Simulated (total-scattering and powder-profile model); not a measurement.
# A simulated diffractometer scan of CrAg₂O₄

CrAg₂O₄ in the orthorhombic space group Pnma, with a = 10.063 Å, b = 7.029 Å and c = 5.540 Å. The scan is simulated, not measured: kinematic lines for Mo Kα₁ and Kα₂ radiation, an instrument's peak width, crystallites of 40 nm and a microstrain of 0.05 %, a background and counting noise; each point is the mean of two steps.

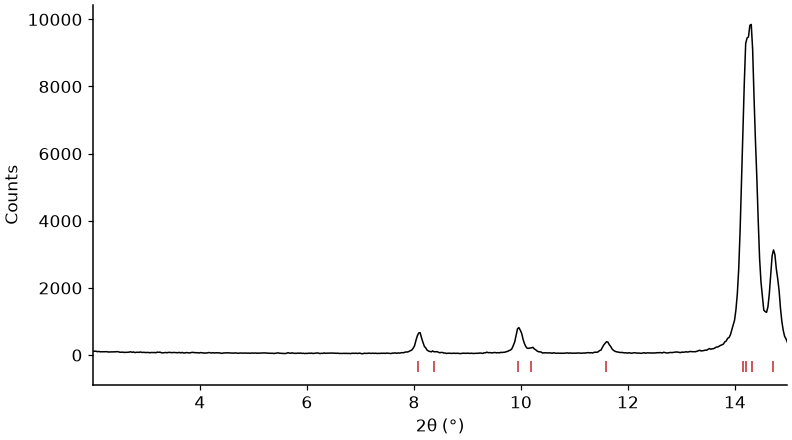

The ticks mark the lines that reach 0.4 % of the strongest. Of the seven that reach 3 % of the strongest, five form maxima of their own and two merge with neighbours. The highest peak, at 14.30°, is made mainly by two lines that merge: (121) and (301). Kα₂ sets a second peak of half the height beside each line, 0.09° higher for (002) at 14.7°, where a line is 0.13° wide, so that the two merge.
